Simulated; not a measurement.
TiCd: geometry relaxation (part 1 of 2)

System: TiCd (4 atoms in the cell).
Method: DFT LDA, scalar-relativistic, plane waves, PAW, no spin polarisation.

The structure derives from an entry of the Crystallography Open Database. It belongs to a series of runs on one base structure; here: relaxed at 2 GPa. Figures and captions count atoms from 1; the log counts them from 0 in places.

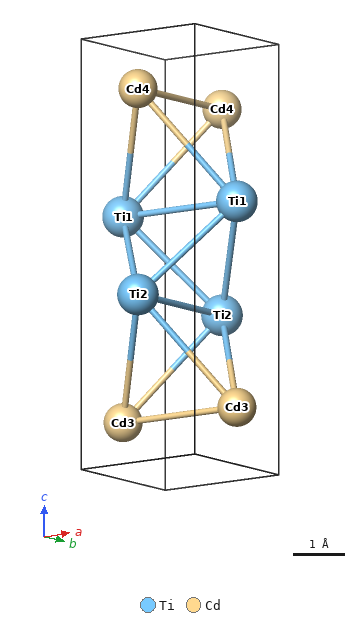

Fig. 1: The structure as given in the input (ball-and-stick view of the cell of the calculation, seen at an oblique angle; atoms are numbered from 1 in the order of the input). An atom can appear more than once, as a periodic image. Near neighbours in the periodic cell (some may lie outside the picture): Ti has 4 Cd at 3.00 Å and 8 Ti at 2.79 to 2.83 Å; Cd has 8 Cd at 2.83 to 3.07 Å and 4 Ti at 3.00 Å.

## The input
```yaml
crystal:
  lattice:
    - [2.8285718675, 0.0, 0.0]
    - [0.0, 2.8285718675, 0.0]
    - [0.0, 0.0, 8.7544282486]
  atoms:
    - { symbol: Ti, position: [0.0, 0.5, 0.611377869] }
    - { symbol: Ti, position: [0.5, 0.0, 0.388622131] }
    - { symbol: Cd, position: [0.0, 0.5, 0.1328780971] }
    - { symbol: Cd, position: [0.5, 0.0, 0.8671219029] }
basis:
  ecutwfc: 420
kpoints:
  mp_grid: { grid: [14, 14, 6] }
hamiltonian:
  xc: lda
scf:
  occupations: { method: fermi_dirac, width: 0.15 }
output:
  forces: true
  stress: true
  eigenvalues: true
relax:
  adjacent_minimum: "off"
  f_tol: 0.001
  max_steps: 60
  cell: { stress_tol: 0.02, p_target: 2.0 }
```

Run on 1 thread of AMD EPYC (Zen 5), 16 GiB of memory available, shared host.

Launch command:
```bash
dft run input.yaml --threads 1 --pin off --max-ram 3072MiB --backend cpu --events-out ev --progress --plain --runs-dir out
```

## The program's output
```
band count auto-derived: 40 (N_el = 64.0; filled up to band 32; 39 by the electrons, moments and atoms)
Engine: dft, x86_64-unknown-linux-gnu
Pseudopotentials: kind: paw
Pseudopotential: Ti, paw, valence charge 12, recommended cutoff 420 eV (normal), Ti.paw
Pseudopotential: Cd, paw, valence charge 20, recommended cutoff 420 eV (normal), Cd.paw
Functional definition: SPW92
  exchange = slater_x
  correlation = pw_c
Crystal: 4 atoms, lattice volume = 70.043 Å³
Basis set: ecut = 420 eV, 1369 PW (Γ)
Bands: 40, of which v1, the nominal top of the filled ones, is band 32 counted from 1 (31 counted from 0)
Symmetry: 16 space group operations
Space group: P4/nmm (ITA 129), of the structure as read, at distance tolerance 4.1e-5 Å
k-points: 144 of 1176
Non-local potential: Ti, projectors of the file, l = 0: 3, l = 1: 2, l = 2: 3, l = 3: 1
Non-local potential: Cd, projectors of the file, l = 0: 3, l = 1: 2, l = 2: 2, l = 3: 1
PAW form: soft (Blöchl's): semilocal exchange-correlation on the pseudo side does not see the compensation charge
PAW frozen core: Ti, regenerated for the run's functional, and the local potential with it (the file was generated under x = pbe(κ = 0.804, μ = 0.2195149727645171), c = pbe(β = 0.06672455060314922))
PAW frozen core: Cd, regenerated for the run's functional, and the local potential with it (the file was generated under x = pbe(κ = 0.804, μ = 0.2195149727645171), c = pbe(β = 0.06672455060314922))
PAW one-centre angular grid: Ti, 590 points (default); XC on 64 Gauss nodes
PAW one-centre angular grid: Cd, 590 points (default); XC on 64 Gauss nodes
Initial density: superposition of atomic densities (neutral atoms: chi_scale 0, normalization atom), corrected by the library's trained network
Initial wavefunctions: pseudopotential atomic-orbital guess
Functional: x = slater, c = lda
SCF iter   1: F=—  HF=-21136.907627 eV  |F-HF|=—  |Δ(HF+E_count)|=         —  Δρ=1.05e-2  dr2=6.35e-2  ethr=1.77e-3  ⟨swp⟩=4.5  Hψ=17723  notcnv=0
preconditioner: auto → Kerker (q_TF=auto, 2.688 Å⁻¹)  [metal: Δε(μ)=0.001 eV  Ē_g=8.455 eV  σ=0.150 eV  W_gap=0.00  n_scr=26 (ndim 8)  ℏωp=25.1 eV  f_vac=0.000  D(μ)=2.61/eV (n_scr^D=18)]
SCF iter   2: F=—  HF=-21136.892386 eV  |F-HF|=—  |Δ(HF+E_count)|=   1.52e-2  Δρ=4.15e-3  dr2=9.92e-3  ethr=9.92e-5  ⟨swp⟩=2.0  Hψ=8345  notcnv=0
SCF iter   3: F=—  HF=-21136.890350 eV  |F-HF|=—  |Δ(HF+E_count)|=   2.04e-3  Δρ=1.42e-3  dr2=1.22e-3  ethr=1.55e-5  ⟨swp⟩=2.0  Hψ=7152  notcnv=0
SCF iter   4: F=—  HF=-21136.890142 eV  |F-HF|=—  |Δ(HF+E_count)|=   2.08e-4  Δρ=2.14e-4  dr2=3.84e-5  ethr=1.91e-6  ⟨swp⟩=2.0  Hψ=7791  notcnv=0
SCF iter   5: F=—  HF=-21136.890136 eV  |F-HF|=—  |Δ(HF+E_count)|=   6.21e-6  Δρ=5.49e-5  dr2=2.24e-6  ethr=6.00e-8  ⟨swp⟩=2.1  Hψ=7753  notcnv=0
SCF iter   6: F=—  HF=-21136.890136 eV  |F-HF|=—  |Δ(HF+E_count)|=   4.82e-7  Δρ=1.49e-5  dr2=1.73e-7  ethr=3.50e-9  ⟨swp⟩=2.5  Hψ=9437  notcnv=0
SCF iter   7: F=-21136.890136 eV  HF=-21136.890136 eV  |F-HF|=6.21e-9  |Δ(HF+E_count)|=   5.03e-8  Δρ=3.42e-6  dr2=1.05e-8  ethr=1.56e-10  ⟨swp⟩=4.6  Hψ=17750  notcnv=0
SCF 1 converged in 7 iterations: F = -21136.890136 eV  dr2 = 1.05e-8
  greatest PAW one-centre occupation: 1.000 electrons in one spin orbital (limit 2), on the Cd atom at site 3 (counted from 0), in its partial waves of l = 0
relax step   1: F+E_penalty+E_count = -21136.89013562 eV  Δ(F+E_penalty+E_count) = +0.000e0 eV  max|allowed force component| = 2.542e-4 eV/Å  Δτ_max = 0.0000 Å  P = -0.001 GPa  Ω = 70.043 Å³  (7 SCF iters, dr2 threshold 1.00e-7 eV, accepted)
Crystal: 4 atoms, lattice volume = 67.089 Å³
Basis set: ecut = 420 eV, 1337 PW (Γ)
Initial density: handed on by an earlier stage of this run
Initial wavefunctions: those handed on with the density
iter 1 solved again at ethr=7.16e-4 eV; its pass at ethr=3.10e-3 eV (dr2=4.58e-1 eV) is discarded
SCF iter   1: F=—  HF=-21136.890436 eV  |F-HF|=—  |Δ(HF+E_count)|=         —  Δρ=8.74e-3  dr2=4.59e-1  ethr=7.16e-4  ⟨swp⟩=1.0  Hψ=23909  notcnv=0
preconditioner: auto → Kerker (q_TF=auto, 2.707 Å⁻¹)  [metal: Δε(μ)=0.010 eV  Ē_g=8.536 eV  σ=0.150 eV  W_gap=0.02  n_scr=26 (ndim 8)  ℏωp=25.6 eV  f_vac=0.000  D(μ)=2.64/eV (n_scr^D=18)]
SCF iter   2: F=—  HF=-21136.865918 eV  |F-HF|=—  |Δ(HF+E_count)|=   2.45e-2  Δρ=4.78e-3  dr2=2.05e-1  ethr=7.16e-4  ⟨swp⟩=1.0  Hψ=5760  notcnv=0
SCF iter   3: F=—  HF=-21136.846526 eV  |F-HF|=—  |Δ(HF+E_count)|=   1.94e-2  Δρ=1.21e-3  dr2=1.06e-2  ethr=3.21e-4  ⟨swp⟩=1.3  Hψ=5876  notcnv=0
SCF iter   4: F=—  HF=-21136.845495 eV  |F-HF|=—  |Δ(HF+E_count)|=   1.03e-3  Δρ=4.97e-4  dr2=1.89e-4  ethr=1.65e-5  ⟨swp⟩=1.0  Hψ=6909  notcnv=0
SCF iter   5: F=—  HF=-21136.845453 eV  |F-HF|=—  |Δ(HF+E_count)|=   4.21e-5  Δρ=1.27e-4  dr2=1.91e-5  ethr=2.96e-7  ⟨swp⟩=2.0  Hψ=8086  notcnv=0
SCF iter   6: F=—  HF=-21136.845449 eV  |F-HF|=—  |Δ(HF+E_count)|=   3.12e-6  Δρ=3.77e-5  dr2=1.89e-6  ethr=2.99e-8  ⟨swp⟩=3.0  Hψ=9922  notcnv=0
SCF iter   7: F=-21136.845449 eV  HF=-21136.845449 eV  |F-HF|=1.16e-7  |Δ(HF+E_count)|=   3.73e-7  Δρ=8.26e-6  dr2=1.37e-7  ethr=6.25e-10  ⟨swp⟩=5.4  Hψ=20764  notcnv=0
SCF 2 converged in 7 iterations: F = -21136.845449 eV  dr2 = 1.37e-7
relax step   2: F+E_penalty+E_count = -21136.84544900 eV  Δ(F+E_penalty+E_count) = +4.469e-2 eV  max|allowed force component| = 5.663e-2 eV/Å  Δτ_max = 0.0165 Å  P = +4.996 GPa  Ω = 67.089 Å³  energy of the carried Pulay correction = +6.442e-4 eV  (7 SCF iters, dr2 threshold 4.00e-7 eV, rejected (line search))
Crystal: 4 atoms, lattice volume = 68.855 Å³
Basis set: ecut = 420 eV, 1353 PW (Γ)
iter 1 solved again at ethr=2.85e-4 eV; its pass at ethr=3.10e-3 eV (dr2=1.83e-1 eV) is discarded
SCF iter   1: F=—  HF=-21136.901207 eV  |F-HF|=—  |Δ(HF+E_count)|=         —  Δρ=5.40e-3  dr2=1.83e-1  ethr=2.85e-4  ⟨swp⟩=1.0  Hψ=24286  notcnv=0
preconditioner: auto → Kerker (q_TF=auto, 2.695 Å⁻¹)  [metal: Δε(μ)=0.006 eV  Ē_g=8.818 eV  σ=0.150 eV  W_gap=0.01  n_scr=26 (ndim 8)  ℏωp=25.3 eV  f_vac=0.000  D(μ)=2.46/eV (n_scr^D=18)]
SCF iter   2: F=—  HF=-21136.891412 eV  |F-HF|=—  |Δ(HF+E_count)|=   9.79e-3  Δρ=2.93e-3  dr2=8.01e-2  ethr=2.85e-4  ⟨swp⟩=1.0  Hψ=5760  notcnv=0
SCF iter   3: F=—  HF=-21136.883941 eV  |F-HF|=—  |Δ(HF+E_count)|=   7.47e-3  Δρ=7.27e-4  dr2=4.01e-3  ethr=1.25e-4  ⟨swp⟩=1.3  Hψ=5818  notcnv=0
SCF iter   4: F=—  HF=-21136.883546 eV  |F-HF|=—  |Δ(HF+E_count)|=   3.96e-4  Δρ=3.07e-4  dr2=8.21e-5  ethr=6.27e-6  ⟨swp⟩=1.7  Hψ=6397  notcnv=0
SCF iter   5: F=—  HF=-21136.883530 eV  |F-HF|=—  |Δ(HF+E_count)|=   1.57e-5  Δρ=8.32e-5  dr2=6.99e-6  ethr=1.28e-7  ⟨swp⟩=2.0  Hψ=8171  notcnv=0
SCF iter   6: F=—  HF=-21136.883507 eV  |F-HF|=—  |Δ(HF+E_count)|=   2.35e-5  Δρ=2.35e-5  dr2=7.38e-7  ethr=1.09e-8  ⟨swp⟩=3.0  Hψ=10825  notcnv=0
SCF iter   7: F=—  HF=-21136.883506 eV  |F-HF|=—  |Δ(HF+E_count)|=   5.09e-7  Δρ=5.34e-6  dr2=4.60e-8  ethr=1.15e-9  ⟨swp⟩=2.4  Hψ=8671  notcnv=0
SCF iter   8: F=—  HF=-21136.883506 eV  |F-HF|=—  |Δ(HF+E_count)|=   4.31e-9  Δρ=8.51e-7  dr2=4.54e-10  ethr=7.18e-11  ⟨swp⟩=2.0  Hψ=6346  notcnv=0
SCF iter   9: F=—  HF=-21136.883506 eV  |F-HF|=—  |Δ(HF+E_count)|=  4.00e-11  Δρ=1.65e-7  dr2=1.78e-11  ethr=1.00e-12  ⟨swp⟩=2.2  Hψ=7680  notcnv=0
SCF iter  10: F=-21136.883506 eV  HF=-21136.883506 eV  |F-HF|=3.64e-12  |Δ(HF+E_count)|=  3.64e-12  Δρ=3.64e-8  dr2=1.00e-12  ethr=1.00e-12  ⟨swp⟩=4.5  Hψ=19425  notcnv=0
the search or the solves at the SCF's close seem to have found levels that the self-consistency loop had missed (the run counts 1). By its estimate they hold under 1e-12 electrons; where the run keeps them, the occupations were computed again with them
SCF 3 converged in 10 iterations: F = -21136.883506 eV  dr2 = 1.00e-12
relax step   3: F+E_penalty+E_count = -21136.88350612 eV  Δ(F+E_penalty+E_count) = +6.630e-3 eV  max|allowed force component| = 3.516e-3 eV/Å  Δτ_max = 0.0047 Å  P = +1.890 GPa  Ω = 68.855 Å³  energy of the carried Pulay correction = +2.558e-4 eV  (10 SCF iters, accepted)
Crystal: 4 atoms, lattice volume = 68.787 Å³
iter 1 solved again at ethr=3.16e-7 eV; its pass at ethr=3.10e-3 eV (dr2=2.02e-4 eV) is discarded
SCF iter   1: F=—  HF=-21136.882721 eV  |F-HF|=—  |Δ(HF+E_count)|=         —  Δρ=1.81e-4  dr2=2.05e-4  ethr=3.16e-7  ⟨swp⟩=1.0  Hψ=18011  notcnv=0
preconditioner: auto → Kerker (q_TF=auto, 2.696 Å⁻¹)  [metal: Δε(μ)=0.008 eV  Ē_g=8.664 eV  σ=0.150 eV  W_gap=0.01  n_scr=26 (ndim 8)  ℏωp=25.3 eV  f_vac=0.000  D(μ)=2.56/eV (n_scr^D=18)]
SCF iter   2: F=—  HF=-21136.882718 eV  |F-HF|=—  |Δ(HF+E_count)|=   3.90e-6  Δρ=9.94e-5  dr2=9.09e-5  ethr=3.16e-7  ⟨swp⟩=1.0  Hψ=5760  notcnv=0
SCF iter   3: F=—  HF=-21136.882706 eV  |F-HF|=—  |Δ(HF+E_count)|=   1.17e-5  Δρ=2.26e-5  dr2=4.15e-6  ethr=1.42e-7  ⟨swp⟩=1.3  Hψ=5825  notcnv=0
SCF iter   4: F=—  HF=-21136.882697 eV  |F-HF|=—  |Δ(HF+E_count)|=   8.50e-6  Δρ=9.76e-6  dr2=7.60e-8  ethr=6.48e-9  ⟨swp⟩=1.9  Hψ=6141  notcnv=0
iter 5 did not close the SCF: its close was put off for the readings that it lacked (scf_convergence_deferred on its scf_iter line)
SCF iter   5: F=-21136.882697 eV  HF=-21136.882697 eV  |F-HF|=6.94e-9  |Δ(HF+E_count)|=   1.80e-8  Δρ=2.69e-6  dr2=9.42e-9  ethr=1.19e-10  ⟨swp⟩=2.0  Hψ=8088  notcnv=0
SCF iter   6: F=-21136.882697 eV  HF=-21136.882697 eV  |F-HF|=3.64e-10  |Δ(HF+E_count)|=   1.21e-9  Δρ=8.03e-7  dr2=4.24e-10  ethr=1.47e-11  ⟨swp⟩=1.9  Hψ=15934  notcnv=0
SCF 4 converged in 6 iterations: F = -21136.882697 eV  dr2 = 4.24e-10
relax step   4: F+E_penalty+E_count = -21136.88269734 eV  Δ(F+E_penalty+E_count) = +8.088e-4 eV  max|allowed force component| = 1.067e-3 eV/Å  Δτ_max = 0.0007 Å  P = +2.000 GPa  Ω = 68.787 Å³  energy of the carried Pulay correction = +2.707e-4 eV  (6 SCF iters, dr2 threshold 4.34e-8 eV, accepted)
Crystal: 4 atoms, lattice volume = 68.786 Å³
iter 1 solved again at ethr=7.39e-10 eV; its pass at ethr=3.10e-3 eV (dr2=4.73e-7 eV) is discarded
SCF iter   1: F=—  HF=-21136.882695 eV  |F-HF|=—  |Δ(HF+E_count)|=         —  Δρ=1.59e-5  dr2=3.80e-7  ethr=7.39e-10  ⟨swp⟩=2.0  Hψ=23261  notcnv=0
preconditioner: auto → Kerker (q_TF=auto, 2.696 Å⁻¹)  [metal: Δε(μ)=0.008 eV  Ē_g=8.670 eV  σ=0.150 eV  W_gap=0.01  n_scr=26 (ndim 8)  ℏωp=25.3 eV  f_vac=0.000  D(μ)=2.55/eV (n_scr^D=18)]
SCF iter   2: F=—  HF=-21136.882695 eV  |F-HF|=—  |Δ(HF+E_count)|=   5.48e-8  Δρ=8.73e-6  dr2=1.54e-7  ethr=5.93e-10  ⟨swp⟩=1.0  Hψ=5760  notcnv=0
SCF iter   3: F=—  HF=-21136.882695 eV  |F-HF|=—  |Δ(HF+E_count)|=   3.51e-8  Δρ=2.15e-6  dr2=1.09e-8  ethr=2.40e-10  ⟨swp⟩=2.0  Hψ=7851  notcnv=0
iter 4 did not close the SCF: its close was put off for the readings that it lacked (scf_convergence_deferred on its scf_iter line)
SCF iter   4: F=-21136.882695 eV  HF=-21136.882695 eV  |F-HF|=6.91e-10  |Δ(HF+E_count)|=   2.32e-9  Δρ=8.74e-7  dr2=9.09e-10  ethr=1.70e-11  ⟨swp⟩=2.0  Hψ=7777  notcnv=0
iter 5 did not close the SCF: its close was put off for the readings that it lacked (scf_convergence_deferred on its scf_iter line)
SCF iter   5: F=-21136.882695 eV  HF=-21136.882695 eV  |F-HF|=1.09e-10  |Δ(HF+E_count)|=  1.82e-10  Δρ=2.61e-7  dr2=1.30e-10  ethr=1.42e-12  ⟨swp⟩=2.0  Hψ=7862  notcnv=0
SCF iter   6: F=-21136.882695 eV  HF=-21136.882695 eV  |F-HF|=1.82e-11  |Δ(HF+E_count)|=  1.82e-11  Δρ=7.08e-8  dr2=1.22e-11  ethr=1.00e-12  ⟨swp⟩=2.0  Hψ=16392  notcnv=0
SCF 5 converged in 6 iterations: F = -21136.882695 eV  dr2 = 1.22e-11
relax step   5: F+E_penalty+E_count = -21136.88269469 eV  Δ(F+E_penalty+E_count) = +2.653e-6 eV  max|allowed force component| = 3.243e-4 eV/Å  Δτ_max = 0.0001 Å  P = +2.002 GPa  Ω = 68.786 Å³  energy of the carried Pulay correction = +2.708e-4 eV  (6 SCF iters, dr2 threshold 1.10e-9 eV, accepted)
Initial wavefunctions: pseudopotential atomic-orbital guess (no wavefunctions were taken with the density)
iter 1 solved again at ethr=1.04e-8 eV; its pass at ethr=3.10e-3 eV (dr2=6.65e-6 eV) is discarded
SCF iter   1: F=—  HF=-21136.882446 eV  |F-HF|=—  |Δ(HF+E_count)|=         —  Δρ=2.70e-5  dr2=8.12e-8  ethr=1.04e-8  ⟨swp⟩=3.0  Hψ=32328  notcnv=0
SCF iter   2: F=—  HF=-21136.882442 eV  |F-HF|=—  |Δ(HF+E_count)|=   3.19e-6  Δρ=1.34e-5  dr2=3.54e-8  ethr=1.27e-10  ⟨swp⟩=2.0  Hψ=10363  notcnv=0
SCF iter   3: F=—  HF=-21136.882442 eV  |F-HF|=—  |Δ(HF+E_count)|=  5.09e-10  Δρ=3.08e-6  dr2=5.86e-9  ethr=5.54e-11  ⟨swp⟩=1.0  Hψ=5760  notcnv=0
SCF iter   4: F=—  HF=-21136.882442 eV  |F-HF|=—  |Δ(HF+E_count)|=  8.19e-10  Δρ=2.12e-7  dr2=1.25e-10  ethr=9.15e-12  ⟨swp⟩=1.9  Hψ=6083  notcnv=0
SCF iter   5: F=—  HF=-21136.882442 eV  |F-HF|=—  |Δ(HF+E_count)|=  2.55e-11  Δρ=6.43e-8  dr2=8.88e-12  ethr=1.00e-12  ⟨swp⟩=1.0  Hψ=5763  notcnv=0
SCF iter   6: F=-21136.882442 eV  HF=-21136.882442 eV  |F-HF|=1.09e-11  |Δ(HF+E_count)|=  3.64e-12  Δρ=1.62e-8  dr2=1.10e-12  ethr=1.00e-12  ⟨swp⟩=4.2  Hψ=18185  notcnv=0
SCF 6 converged in 6 iterations: F = -21136.882442 eV  dr2 = 1.10e-12
relax step   6: F+E_penalty+E_count = -21136.88244245 eV  Δ(F+E_penalty+E_count) = +2.522e-4 eV  max|allowed force component| = 3.323e-4 eV/Å  Δτ_max = 0.0000 Å  P = +1.999 GPa  Ω = 68.786 Å³  stress off target by 1.03e-2 GPa  SCF on the basis re-selected at this cell (its energy is not comparable with the rows above)  (6 SCF iters)
```
